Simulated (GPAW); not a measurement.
# Which line is the isotropic one? ⁷Li in Li₂MnO₂F

Li₂MnO₂F (space group Cmcm, No. 63). Its Mn ions each carry a spin of 2, and some of their spin density reaches the other nuclei. That density was computed in GPAW with revPBE (U = 3.9 eV on Mn), the atoms as given and all moments parallel, and scaled down to the polarisation that a field gives above the ordering temperature, as S(S + 1)/(T − θ), with θ set to zero, which leaves the size of the shifts rough. The spread of the sidebands comes from the dipole fields of the ions. The spectra are drawn for 4.7 T (77.8 MHz) and 340 K, with lines of a set width; real ones are often much broader and then run together.

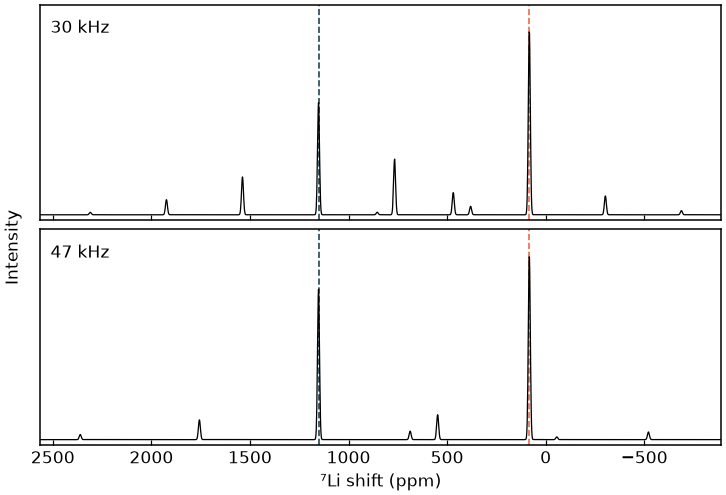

The isotropic lines stand at 1152 ppm (Li(1)) and 83 ppm (Li(2)) (dashed) in both spectra. All others are sidebands, 386 ppm apart at 30 kHz and 604 ppm at 47 kHz, so they move when the rate changes and give themselves away. Faster spinning also leaves fewer of them. Orbital shifts and those from an anisotropic g aren't included. Quadrupolar couplings are left out too. The run says nothing on whether this crystal structure is the stable one.

Run time: 2.5 min on 4 MPI ranks of Arm Neoverse N1, shared host (GPAW, SCF, revPBE+U, spin-polarised, Li2MnO2F, 12 atoms, k-mesh 5×5×3, cutoff 500 eV).
